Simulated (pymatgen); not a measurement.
# Reading strain from powder lines: P₄S₃

P₄S₃ (space group Pnma, No. 62), with a = 11.111 Å, b = 9.933 Å and c = 6.828 Å (computed by DFT). Kinematic patterns for Mo Kα radiation (0.7107 Å), computed for this cell and for copies with all axes scaled by +0.5 % and +2.0 %.

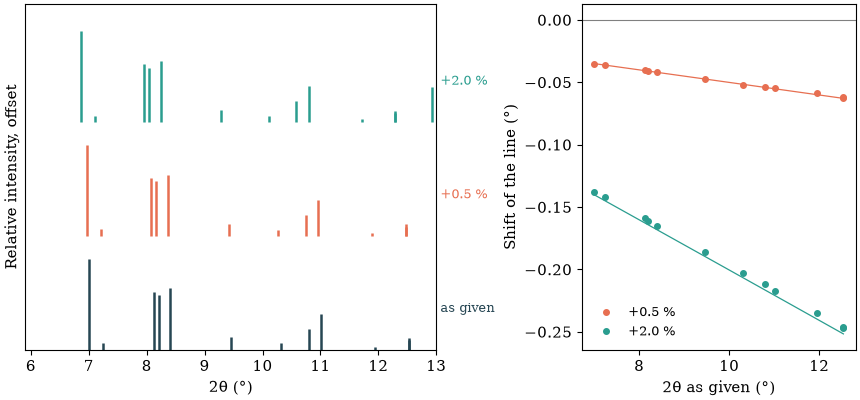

When every axis grows by 2.0 %, (101) at 7.00° moves by −0.14° and (221) at 12.54° by −0.25°. Differentiating Bragg's law gives Δ(2θ) = −2 tan θ · Δd/d (the curves on the right), so the same strain shifts lines at high angles most. That's why lattice constants are best taken from them. The run says nothing on whether this crystal structure is the stable one.

Run times and hardware (pymatgen, X-ray powder pattern, P4S3): 3 runs, 2.8 to 3.3 s each, on 1 thread of Arm Neoverse N1, shared host.
